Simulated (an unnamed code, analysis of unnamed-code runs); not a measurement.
# Charge state 0 of Na_i (8-fold void) in Na2MoO4 (Fd-3m)

Wanted: the geometry of Na_i (8-fold void) at charge 0 in Na2MoO4 (Fd-3m), and the states that it brings. We take a cell of 56 host atoms with 1 Na put in.

Program: the unnamed code. Level of theory: plane-wave PAW DFT, PBEsol; relaxation and single points of a defect supercell. Results are calculated unless marked as measured.

## 1. Set-up

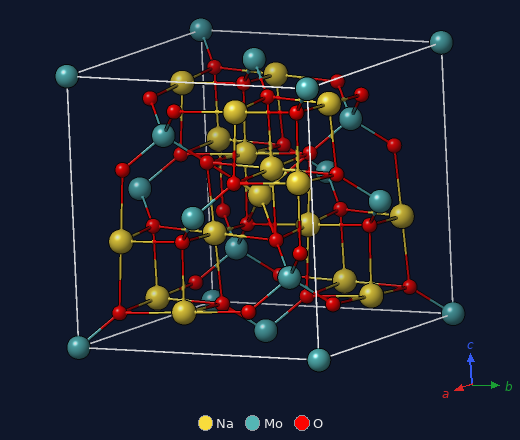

Start, viewed slightly off an axis; sodium yellow, molybdenum teal, oxygen red. Bonds to atoms that aren't drawn are left out. Some periodic images of atoms are drawn too.

The cell holds 57 atoms: 17 Na, 8 Mo and 32 O. Cell: a = 9.086 Å, b = 9.086 Å, c = 9.086 Å, α = 90.0°, β = 90.0°, γ = 90.0°. It derives from Na2MoO4 (space group Fd-3m). Nearest the centre at fractional (0.000, 1.000, 0.000): Na57 at 0.00 Å, Na15 at 1.97 Å, Na12 at 1.97 Å, Na6 at 1.97 Å, Na1 at 1.97 Å, O28 at 2.16 Å, O41 at 2.16 Å, O55 at 2.16 Å.

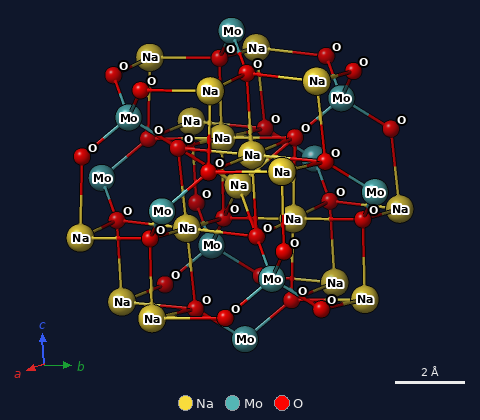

The atoms within 5 Å of the centre.

Screening for the image-charge correction: ε∞ = 2.94, ε0 = 6.43, from a response run on this crystal (DFPT, PBEsol) at that run's own cell.

The cell's shortest repeat is 9.1 Å.

Spin is on, and the cell's moment is fixed at 1 μB.

## 2. Relaxation, PBEsol

Random displacements of about 0.05 Å break the site symmetry at the start, so that the relaxation can reach a distorted minimum if there is one. Forces are taken at the zone centre alone. The electron count is odd, so at least one spin is unpaired; this run locks the moment at 1 μB.

The input, q0_M1.relax_smeared/input.yaml:

```yaml
crystal:
  lattice:
    - [9.08595436, 0.0, 0.0]
    - [0.0, 9.08595436, 0.0]
    - [0.0, 0.0, 9.08595436]
  atoms:
    - { symbol: Na, position: [0.125, 0.125, 0.125] }
    - { symbol: Na, position: [0.125, 0.625, 0.625] }
    - { symbol: Na, position: [0.625, 0.125, 0.625] }
    - { symbol: Na, position: [0.625, 0.625, 0.125] }
    - { symbol: Na, position: [0.125, 0.375, 0.375] }
    - { symbol: Na, position: [0.125, 0.875, 0.875] }
    - { symbol: Na, position: [0.625, 0.375, 0.875] }
    - { symbol: Na, position: [0.625, 0.875, 0.375] }
    - { symbol: Na, position: [0.375, 0.375, 0.125] }
    - { symbol: Na, position: [0.375, 0.875, 0.625] }
    - { symbol: Na, position: [0.875, 0.375, 0.625] }
    - { symbol: Na, position: [0.875, 0.875, 0.125] }
    - { symbol: Na, position: [0.375, 0.125, 0.375] }
    - { symbol: Na, position: [0.375, 0.625, 0.875] }
    - { symbol: Na, position: [0.875, 0.125, 0.875] }
    - { symbol: Na, position: [0.875, 0.625, 0.375] }
    - { symbol: Mo, position: [0.0, 0.0, 0.5] }
    - { symbol: Mo, position: [0.0, 0.5, 0.0] }
    - { symbol: Mo, position: [0.5, 0.0, 0.0] }
    - { symbol: Mo, position: [0.5, 0.5, 0.5] }
    - { symbol: Mo, position: [0.25, 0.25, 0.75] }
    - { symbol: Mo, position: [0.25, 0.75, 0.25] }
    - { symbol: Mo, position: [0.75, 0.25, 0.25] }
    - { symbol: Mo, position: [0.75, 0.75, 0.75] }
    - { symbol: O, position: [0.36275191, 0.36275191, 0.86275191] }
    - { symbol: O, position: [0.36275191, 0.86275191, 0.36275191] }
    - { symbol: O, position: [0.86275191, 0.36275191, 0.36275191] }
    - { symbol: O, position: [0.86275191, 0.86275191, 0.86275191] }
    - { symbol: O, position: [0.38724809, 0.11275191, 0.11275191] }
    - { symbol: O, position: [0.38724809, 0.61275191, 0.61275191] }
    - { symbol: O, position: [0.88724809, 0.11275191, 0.61275191] }
    - { symbol: O, position: [0.88724809, 0.61275191, 0.11275191] }
    - { symbol: O, position: [0.11275191, 0.11275191, 0.38724809] }
    - { symbol: O, position: [0.11275191, 0.61275191, 0.88724809] }
    - { symbol: O, position: [0.61275191, 0.11275191, 0.88724809] }
    - { symbol: O, position: [0.61275191, 0.61275191, 0.38724809] }
    - { symbol: O, position: [0.11275191, 0.38724809, 0.11275191] }
    - { symbol: O, position: [0.11275191, 0.88724809, 0.61275191] }
    - { symbol: O, position: [0.61275191, 0.38724809, 0.61275191] }
    - { symbol: O, position: [0.61275191, 0.88724809, 0.11275191] }
    - { symbol: O, position: [0.13724809, 0.13724809, 0.86275191] }
    - { symbol: O, position: [0.13724809, 0.63724809, 0.36275191] }
    - { symbol: O, position: [0.63724809, 0.13724809, 0.36275191] }
    - { symbol: O, position: [0.63724809, 0.63724809, 0.86275191] }
    - { symbol: O, position: [0.13724809, 0.36275191, 0.63724809] }
    - { symbol: O, position: [0.13724809, 0.86275191, 0.13724809] }
    - { symbol: O, position: [0.63724809, 0.36275191, 0.13724809] }
    - { symbol: O, position: [0.63724809, 0.86275191, 0.63724809] }
    - { symbol: O, position: [0.38724809, 0.38724809, 0.38724809] }
    - { symbol: O, position: [0.38724809, 0.88724809, 0.88724809] }
    - { symbol: O, position: [0.88724809, 0.38724809, 0.88724809] }
    - { symbol: O, position: [0.88724809, 0.88724809, 0.38724809] }
    - { symbol: O, position: [0.36275191, 0.13724809, 0.63724809] }
    - { symbol: O, position: [0.36275191, 0.63724809, 0.13724809] }
    - { symbol: O, position: [0.86275191, 0.13724809, 0.13724809] }
    - { symbol: O, position: [0.86275191, 0.63724809, 0.63724809] }
  supercell: [1, 1, 1]
  defects: [{ interstitial: { symbol: Na, position: [0.0, 1.0, 0.0] } }]
basis:
  ecutwfc: 420
  xc_grid: 2
hamiltonian:
  xc: pbesol
  pseudopotentials: { kind: paw, paw: { folder: soft_1 }, xc_functional: pbe }
kpoints:
  mp_grid: { grid: [1, 1, 1] }
magnetization:
  spin_polarized: true
  initial_magnetization: 1
  spin_locking: { lock_magnetization: hard }
scf:
  occupations: { method: fermi_dirac, width: 0.01 }
  max_iter: 100
output:
  forces: true
  charged_corrections: { epsilon: 2.94, static_epsilon: 6.43 }
relax:
  f_tol: 0.01
  max_steps: 80
  random_displacement: { amplitude: 0.05, seed: 6312 }
checkpoint:
  write: "../q0_M1.relax_smeared.run"
  compress: false
  write_wavefunctions: true
  write_every: 100000
```

Launch:

```console
> dft run input.yaml --threads 4 --pin off --max-ram 7536MiB --backend cpu --events-out ev --progress --plain --runs-dir out
```

Numbers of over 12 decimals in the logs are rounded to 6 here.

What it wrote:

```text
[... repeated set-up lines and file paths are left out, and long positions are rounded to six places ...]
Engine: dft, aarch64-unknown-linux-gnu
Pseudopotentials: kind: paw
Pseudopotential: Na, paw, valence charge 9, recommended cutoff 420 eV (normal), soft_1/Na.paw
Pseudopotential: Mo, paw, valence charge 14, recommended cutoff 420 eV (normal), soft_1/Mo.paw
Pseudopotential: O, paw, valence charge 6, recommended cutoff 420 eV (normal), soft_1/O.paw
Functional definition: PBEsol
  exchange = pbesol_x
  correlation = pbesol_c
Crystal: 57 atoms, lattice volume = 750.087 Å³
Basis set: ecut = 420 eV, 14771 PW (Γ), exchange–correlation on 128×128×128 points (8 copies of the dense FFT grid, shifted against one another)
Bands: 286, of which v1, the nominal top of the filled ones, is band 229 counted from 1 (228 counted from 0)
Symmetry: 1 space group operations
k-points: 1
Non-local potential: Na, projectors of the file, l = 0: 3, l = 1: 2, l = 2: 1
Non-local potential: Mo, projectors of the file, l = 0: 3, l = 1: 2, l = 2: 2, l = 3: 1
Non-local potential: O, projectors of the file, l = 0: 2, l = 1: 2, l = 2: 1
PAW form: soft (Blöchl's): semilocal exchange-correlation on the pseudo side does not see the compensation charge
PAW frozen core: Na, regenerated for the run's functional, and the local potential with it (the file was generated under x = pbe(κ = 0.804, μ = 0.219515), c = pbe(β = 0.066725))
PAW frozen core: Mo, regenerated for the run's functional, and the local potential with it (the file was generated under x = pbe(κ = 0.804, μ = 0.219515), c = pbe(β = 0.066725))
PAW frozen core: O, regenerated for the run's functional, and the local potential with it (the file was generated under x = pbe(κ = 0.804, μ = 0.219515), c = pbe(β = 0.066725))
PAW one-centre angular grid: Na, 110 points (default); XC on 64 Gauss nodes
PAW one-centre angular grid: Mo, 590 points (default); XC on 64 Gauss nodes
PAW one-centre angular grid: O, 110 points (default); XC on 64 Gauss nodes
Initial density: superposition of atomic densities (chi_scale 0.1, normalization cell, long waves kept (reshape's long-wave potential 0.42 eV rms))
Starting moments: Σ|m| = 1 μB on 57 of 57 sites
Initial wavefunctions: pseudopotential atomic-orbital guess
Functional: x = pbesol(κ = 0.804, μ = 0.123457), c = pbesol(β = 0.046)
SCF iter   1: F=—  HF=-82231.353825 eV  |F-HF|=—  |Δ(HF+E_count)|=         —  Δρ=5.61e-2 (↑5.61e-2 ↓5.55e-2)  dr2=1.86e2  dr2_m=4.22e-2  M=1.000 μB ∫|m|=1.009 μB  β_m=0.30  ethr=3.10e-3  ⟨swp⟩=6.0  Hψ=2184  notcnv=0
preconditioner: auto → Resta (q_TF=auto, 2.512 Å⁻¹)  ε∞=4.6  [insulator: Δε(μ)=1.127 eV  Ē_g=11.293 eV  σ=0.010 eV  W_gap=1.00  n_scr=202 (ndim 8)  ℏωp=21.4 eV  f_vac=0.000  D(μ)=0.00/eV (n_scr^D=0)  ε∞_Penn≈4.6]
spin=Collinear: Resta preconditioning applied to the charge; magnetization (m = ρ↑ − ρ↓) channel mixes plain (no charge-response kernel on spin).
SCF iter   2: F=—  HF=-82231.289921 eV  |F-HF|=—  |Δ(HF+E_count)|=   6.39e-2  Δρ=3.45e-2 (↑3.45e-2 ↓3.45e-2)  dr2=7.28e1  dr2_m=5.17e-3  M=1.000 μB ∫|m|=1.011 μB  β_m=0.53  ethr=3.10e-3  ⟨swp⟩=3.0  Hψ=1051  notcnv=0  defer=98
SCF iter   3: F=—  HF=-82245.278478 eV  |F-HF|=—  |Δ(HF+E_count)|=    1.40e1  Δρ=1.15e-2 (↑1.15e-2 ↓1.00e-2)  dr2=5.01e0  dr2_m=6.16e-2  M=1.000 μB ∫|m|=1.056 μB  β_m=0.74  ethr=3.10e-3  ⟨swp⟩=4.0  Hψ=1098  notcnv=0  defer=106
SCF iter   4: F=—  HF=-82245.433533 eV  |F-HF|=—  |Δ(HF+E_count)|=   1.55e-1  Δρ=4.64e-3 (↑4.64e-3 ↓3.71e-3)  dr2=6.18e-1  dr2_m=1.17e-2  M=1.000 μB ∫|m|=1.049 μB  β_m=0.74  ethr=1.10e-3  ⟨swp⟩=6.0  Hψ=1388  notcnv=0  defer=92
SCF iter   5: F=—  HF=-82245.493733 eV  |F-HF|=—  |Δ(HF+E_count)|=   6.02e-2  Δρ=2.01e-3 (↑2.01e-3 ↓1.65e-3)  dr2=1.12e-1  dr2_m=2.88e-3  M=1.000 μB ∫|m|=1.058 μB  β_m=0.85  ethr=1.35e-4  ⟨swp⟩=4.0  Hψ=1064  notcnv=0  defer=92
SCF iter   6: F=—  HF=-82245.519271 eV  |F-HF|=—  |Δ(HF+E_count)|=         —  Δρ=1.15e-3 (↑1.15e-3 ↓6.22e-4)  dr2=2.62e-2  dr2_m=1.80e-3  M=1.000 μB ∫|m|=1.058 μB  β_m=0.85  ethr=2.45e-5  ⟨swp⟩=5.0  Hψ=1027  notcnv=0  defer=92
SCF iter   7: F=—  HF=-82245.522662 eV  |F-HF|=—  |Δ(HF+E_count)|=   3.39e-3  Δρ=7.40e-4 (↑7.40e-4 ↓2.92e-4)  dr2=8.94e-3  dr2_m=9.65e-4  M=1.000 μB ∫|m|=1.060 μB  β_m=0.75  ethr=5.73e-6  ⟨swp⟩=4.0  Hψ=1048  notcnv=0  defer=92
SCF iter   8: F=—  HF=-82245.524182 eV  |F-HF|=—  |Δ(HF+E_count)|=   1.52e-3  Δρ=1.45e-4 (↑1.45e-4 ↓1.17e-4)  dr2=4.47e-4  dr2_m=3.04e-5  M=1.000 μB ∫|m|=1.060 μB  β_m=0.87  ethr=1.96e-6  ⟨swp⟩=3.5  Hψ=790  notcnv=0  defer=92
SCF iter   9: F=—  HF=-82245.524577 eV  |F-HF|=—  |Δ(HF+E_count)|=   3.95e-4  Δρ=7.55e-5 (↑7.55e-5 ↓5.06e-5)  dr2=1.20e-4  dr2_m=7.02e-6  M=1.000 μB ∫|m|=1.061 μB  β_m=0.84  ethr=9.78e-8  ⟨swp⟩=2.5  Hψ=980  notcnv=0  defer=92
SCF iter  10: F=—  HF=-82245.524610 eV  |F-HF|=—  |Δ(HF+E_count)|=   3.33e-5  Δρ=3.54e-5 (↑3.54e-5 ↓1.64e-5)  dr2=2.61e-5  dr2_m=2.06e-6  M=1.000 μB ∫|m|=1.061 μB  β_m=0.84  ethr=2.64e-8  ⟨swp⟩=2.0  Hψ=965  notcnv=0  defer=92
SCF iter  11: F=—  HF=-82245.524613 eV  |F-HF|=—  |Δ(HF+E_count)|=   3.22e-6  Δρ=1.82e-5 (↑1.82e-5 ↓6.94e-6)  dr2=6.55e-6  dr2_m=5.11e-7  M=1.000 μB ∫|m|=1.061 μB  β_m=0.77  ethr=5.72e-9  ⟨swp⟩=2.0  Hψ=997  notcnv=0  defer=92
SCF iter  12: F=—  HF=-82245.524614 eV  |F-HF|=—  |Δ(HF+E_count)|=   7.49e-7  Δρ=6.70e-6 (↑6.70e-6 ↓3.54e-6)  dr2=1.00e-6  dr2_m=6.58e-8  M=1.000 μB ∫|m|=1.061 μB  β_m=0.78  ethr=1.43e-9  ⟨swp⟩=2.0  Hψ=971  notcnv=0  defer=92
SCF iter  13: F=—  HF=-82245.524614 eV  |F-HF|=—  |Δ(HF+E_count)|=   1.92e-7  Δρ=2.00e-6 (↑2.00e-6 ↓1.30e-6)  dr2=1.17e-7  dr2_m=4.29e-9  M=1.000 μB ∫|m|=1.061 μB  β_m=0.85  ethr=2.19e-10  ⟨swp⟩=2.0  Hψ=759  notcnv=0  defer=92
SCF iter  14: F=—  HF=-82245.524614 eV  |F-HF|=—  |Δ(HF+E_count)|=   6.54e-8  Δρ=5.83e-6 (↑5.83e-6 ↓6.89e-7)  dr2=6.77e-7  dr2_m=5.53e-8  M=1.000 μB ∫|m|=1.061 μB  β_m=0.77  ethr=2.56e-11  ⟨swp⟩=1.0  Hψ=1542  notcnv=0
SCF iter  15: F=-82245.524614 eV  HF=-82245.524614 eV  |F-HF|=6.34e-8  |Δ(HF+E_count)|=   1.06e-8  Δρ=1.89e-6 (↑1.89e-6 ↓2.84e-7)  dr2=7.39e-8  dr2_m=5.88e-9  M=1.000 μB ∫|m|=1.061 μB  ethr=2.56e-11  ⟨swp⟩=2.0  Hψ=1026  notcnv=0
SCF 1 converged in 15 iterations: F = -82245.524614 eV  dr2 = 7.39e-8
  greatest PAW one-centre occupation: 1.001 electrons in one spin orbital (limit 2), on the Na atom at site 11 (counted from 0), in its partial waves of l = 1
relax step   1: F+E_penalty+E_count = -82245.52461405 eV  Δ(F+E_penalty+E_count) = +0.000e0 eV  max|allowed force component| = 4.035e0 eV/Å  Δτ_max = 0.0000 Å  (15 SCF iters, dr2 threshold 2.50e-6 eV, accepted)
[... the SCF cycles and remarks between the steps are left out from here to the last step ...]
relax step   2: F+E_penalty+E_count = -82247.46854462 eV  Δ(F+E_penalty+E_count) = -1.944e0 eV  max|allowed force component| = 1.304e0 eV/Å  Δτ_max = 0.1130 Å  (12 SCF iters, dr2 threshold 1.00e-4 eV, accepted)
relax step   3: F+E_penalty+E_count = -82248.48767802 eV  Δ(F+E_penalty+E_count) = -1.019e0 eV  max|allowed force component| = 3.371e-1 eV/Å  Δτ_max = 0.2000 Å  (14 SCF iters, dr2 threshold 1.00e-4 eV, accepted)
relax step   4: F+E_penalty+E_count = -82248.59147090 eV  Δ(F+E_penalty+E_count) = -1.038e-1 eV  max|allowed force component| = 3.454e-2 eV/Å  Δτ_max = 0.1034 Å  (10 SCF iters, dr2 threshold 7.59e-6 eV, accepted)
SCF iter   1: F=—  HF=-82248.590205 eV  |F-HF|=—  |Δ(HF+E_count)|=         —  Δρ=2.12e-4 (↑2.12e-4 ↓1.60e-4)  dr2=1.12e-3  dr2_m=5.87e-5  M=1.000 μB ∫|m|=1.045 μB  β_m=0.65  ethr=3.05e-6  ⟨swp⟩=4.0  Hψ=1080  notcnv=0  defer=89
SCF iter   2: F=—  HF=-82248.591787 eV  |F-HF|=—  |Δ(HF+E_count)|=   1.58e-3  Δρ=8.80e-5 (↑8.80e-5 ↓8.25e-5)  dr2=1.32e-4  dr2_m=2.00e-6  M=1.000 μB ∫|m|=1.045 μB  β_m=0.51  ethr=2.46e-7  ⟨swp⟩=3.0  Hψ=1039  notcnv=0  defer=89
SCF iter   3: F=—  HF=-82248.591825 eV  |F-HF|=—  |Δ(HF+E_count)|=   3.74e-5  Δρ=4.38e-5 (↑4.38e-5 ↓3.75e-5)  dr2=3.40e-5  dr2_m=1.30e-6  M=1.000 μB ∫|m|=1.045 μB  β_m=0.71  ethr=2.89e-8  ⟨swp⟩=2.0  Hψ=762  notcnv=0  defer=89
SCF iter   4: F=—  HF=-82248.591858 eV  |F-HF|=—  |Δ(HF+E_count)|=   3.30e-5  Δρ=1.94e-5 (↑1.94e-5 ↓1.09e-5)  dr2=9.29e-6  dr2_m=5.04e-7  M=1.000 μB ∫|m|=1.045 μB  β_m=0.86  ethr=7.44e-9  ⟨swp⟩=2.0  Hψ=1002  notcnv=0  defer=89
SCF iter   5: F=—  HF=-82248.591864 eV  |F-HF|=—  |Δ(HF+E_count)|=   6.34e-6  Δρ=5.61e-6 (↑5.61e-6 ↓4.59e-6)  dr2=7.89e-7  dr2_m=3.42e-8  M=1.000 μB ∫|m|=1.045 μB  β_m=0.93  ethr=2.03e-9  ⟨swp⟩=2.0  Hψ=1033  notcnv=0  defer=89
SCF iter   6: F=—  HF=-82248.591864 eV  |F-HF|=—  |Δ(HF+E_count)|=   6.40e-9  Δρ=3.79e-6 (↑3.79e-6 ↓2.86e-6)  dr2=2.40e-7  dr2_m=1.53e-8  M=1.000 μB ∫|m|=1.045 μB  β_m=0.85  ethr=1.73e-10  ⟨swp⟩=2.0  Hψ=980  notcnv=0  defer=89
SCF iter   7: F=—  HF=-82248.591864 eV  |F-HF|=—  |Δ(HF+E_count)|=   6.33e-8  Δρ=1.24e-6 (↑1.24e-6 ↓6.39e-7)  dr2=3.12e-8  dr2_m=2.10e-9  M=1.000 μB ∫|m|=1.045 μB  β_m=0.87  ethr=5.25e-11  ⟨swp⟩=2.0  Hψ=826  notcnv=0  defer=89
SCF iter   8: F=—  HF=-82248.591864 eV  |F-HF|=—  |Δ(HF+E_count)|=   4.31e-8  Δρ=1.86e-6 (↑1.86e-6 ↓6.87e-7)  dr2=1.00e-7  dr2_m=4.21e-9  M=1.000 μB ∫|m|=1.045 μB  β_m=0.94  ethr=6.82e-12  ⟨swp⟩=2.0  Hψ=1033  notcnv=0  defer=89
SCF iter   9: F=-82248.591864 eV  HF=-82248.591864 eV  |F-HF|=4.23e-9  |Δ(HF+E_count)|=   7.28e-9  Δρ=4.43e-7 (↑4.43e-7 ↓3.03e-7)  dr2=4.95e-9  dr2_m=1.74e-10  M=1.000 μB ∫|m|=1.045 μB  ethr=6.82e-12  ⟨swp⟩=1.0  Hψ=1154  notcnv=0
SCF 5 converged in 9 iterations: F = -82248.591864 eV  dr2 = 4.95e-9
relax step   5: F+E_penalty+E_count = -82248.59186430 eV  Δ(F+E_penalty+E_count) = -3.934e-4 eV  max|allowed force component| = 5.752e-3 eV/Å  Δτ_max = 0.0031 Å  (9 SCF iters, accepted)
NSCF: frozen V_eff on 1 k-points
the band table was solved once a step of the walk had ended and its energy, with any forces and stress, was formed, with the checks that follow a solve (2121 applications of the Hamiltonian). They found nothing against the state; [...]
SCF converged after 9 iterations
Stability checked in part: among states of this total moment the steps that led to this state did not find it unstable. No probe was made; neither looks for a lower state of another moment (fixed_total_moment; see scf.lower_state_search)
Magnetization: 1.0000 μB (229.0000 up, 228.0000 down)
Absolute magnetization: 1.0493 μB (∫|ρ↑−ρ↓|, with the PAW one-centre terms)
Spin contamination: 0.0009 ħ² per cell (⟨S²⟩ above its minimum at these occupations)
Per-site moments (μB) at R_I (Å): [(0.000681449, 0.920539), (0.000680225, 0.972593), (0.000679926, 0.972475), [... 54 left out ...]
Free energy (F): -82248.591864 eV
Harris-Foulkes:  -82248.591864 eV  (|F-HF|=4.23e-9)
Internal energy: -82248.575551 eV  (E = F + TS)
E sigma→0 (E₀):  -82248.583708 eV
Entropy (-TS):   -0.016313 eV (-0.286 meV/atom)
Fermi energy:    8.755069 (↑ 8.755069, ↓ 6.602482) eV
--- Per-component energies (eV) ---
  E_band       = -5676.854864
  E_kinetic    = 10673.092438
  E_local      = -44985.350273  (includes V_loc(G=0)·N_el)
  E_nonlocal   = 7606.228325
  E_hartree    = 15391.083338
  E_xc         = -4276.605665
  E_vxc        = -5446.700717  (∫ρ·V_xc dr)
  E_paw        = -35056.965577  (= ΣΔE_a)
  E_vpaw       = -4306.317176  (= ΣTr[D̂ρ^β])
  E_aug_tail   = 0.026086  (compensation charges beyond the density's cutoff)
  E_ewald      = -31603.817630
  E_core_change = 3.733408  (= ΣΔE_core)
  E_smearing   = -0.016313  (= −TS)
  E_closure    = 0.000000  (closes the sum)
  Σ components = -82248.591864   (vs F -82248.591864, Δ=0.00e0)
--- Forces (eV/Å), atoms counted from 1 ---
  atom   1  Na     0.00011310     0.00000818    -0.00086714
  atom   2  Na     0.00033919    -0.00031937    -0.00111005
  [... 3 atoms left out ...]
  atom   6  Na    -0.00065444     0.00132869    -0.00058531
  [... 5 atoms left out ...]
  atom  12  Na    -0.00062159     0.00016694    -0.00030343
  [... 2 atoms left out ...]
  atom  15  Na     0.00174264    -0.00043767    -0.00054673
  [... 12 atoms left out ...]
  atom  28  O      0.00349330     0.00252027     0.00413454
  [... 4 atoms left out ...]
  atom  33  O      0.00111970     0.00166745    -0.00133450
  [... 7 atoms left out ...]
  atom  41  O     -0.00343021    -0.00398663     0.00424502
  [... 4 atoms left out ...]
  atom  46  O     -0.00454067     0.00428096    -0.00293269
  [... 8 atoms left out ...]
  atom  55  O      0.00335216    -0.00336558    -0.00362836
  [... 1 atom left out ...]
  atom  57  Na    -0.00085848    -0.00085970    -0.00146864
  max |Σ_I F_I| component: 2.09e-5 eV/Å
--- Band table (eV) ---
  k-point 0 ↑: bands = ["-55.7536", "-55.7535", "-55.7532", "-55.7488", [... 278 left out ...] "14.2882", "14.3007", "14.3009", "14.4280"]
  k-point 0 ↓: bands = ["-55.6982", "-55.6792", "-55.6791", "-55.6786", [... 278 left out ...] "14.3016", "14.3150", "14.3153", "14.4413"]
--- Relaxed structure (5 steps of the walk, 5 accepted, 0 SCFs on fresh bases) ---
  F+E_penalty+E_count = -82248.59186430 eV   max|allowed force component| = 5.752e-3 eV/Å
  atoms:
    - { symbol: Na, position: [0.148807, 0.147883, 0.149288] }
    - { symbol: Na, position: [0.125816, 0.620237, 0.621329] }
    [... 3 atoms left out ...]
    - { symbol: Na, position: [0.148734, 0.850033, 0.851525] }
    [... 5 atoms left out ...]
    - { symbol: Na, position: [0.851247, 0.850283, 0.148979] }
    [... 2 atoms left out ...]
    - { symbol: Na, position: [0.850924, 0.147820, 0.851419] }
    [... 12 atoms left out ...]
    - { symbol: O, position: [0.864517, 0.863688, 0.864768] }
    [... 4 atoms left out ...]
    - { symbol: O, position: [0.114444, 0.113517, 0.390043] }
    [... 7 atoms left out ...]
    - { symbol: O, position: [0.135590, 0.134737, 0.864614] }
    [... 4 atoms left out ...]
    - { symbol: O, position: [0.135496, 0.863571, 0.135682] }
    [... 8 atoms left out ...]
    - { symbol: O, position: [0.864457, 0.134596, 0.135795] }
    [... 1 atom left out ...]
    - { symbol: Na, position: [0.000132, -0.000684, 0.000188] }
```

The job ended after 2.5 min (4 threads of Arm Neoverse N1, shared host; peak memory 1.5 GiB).

(Part 1 of 2 ends here.)

[Logs are printed without paths, hosts, clocks, repeated set-up lines and the standing remarks that a program may print on its own settings, such as how far it seeks lower states.]

[Hosts, paths, dates, database ids (printed as entryN), source tags and the programs' standing remarks are cut or masked in the printed files.]

[A defect's name tells the site on which it was built; relaxed atoms can leave that site.]

[For some hosts the program warned that the k-mesh of the response run may be too coarse for force constants and the static dielectric constant; such warnings are not shown here.]
